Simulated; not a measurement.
# Spin waves in YCoC

YCoC, tetragonal, space group P4/mmm (No. 123); a = 3.568 Å and c = 3.619 Å. Magnons computed with PBE, from exchange couplings between the atomic moments.

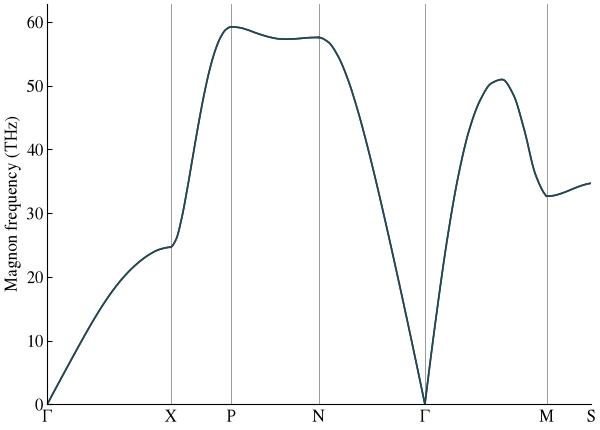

The order computed is antiferromagnetic, with moments of 0.60 μB on Co. It is the lowest of the few orders that were tried for this material, which needn't be the order found in nature. Two branches, one for each magnetic atom of the cell and coinciding, reach up to 59.24 THz, at P. From Γ towards X the energy starts out roughly in proportion to the wavevector, as it should in an antiferromagnet. The path runs in the Brillouin zone of the magnetic cell, which is smaller than that of the crystal. Spin–orbit coupling, which would open a small gap at Γ, and the damping by electron–hole excitations are left out. In a metal that damping can wash out the upper part of the spectrum.

The structure is taken as given: this run doesn't tell whether it is the form that the compound takes at room conditions.

Measured cost: 29 min on 2 threads of Arm Neoverse V2, shared host (SCF, exchange couplings and bands, from a saved state, PBE, spin-polarised, YCoC, 6 atoms, k-mesh 5×10×10, cutoff 420 eV). The earlier runs whose files it reads are not counted.
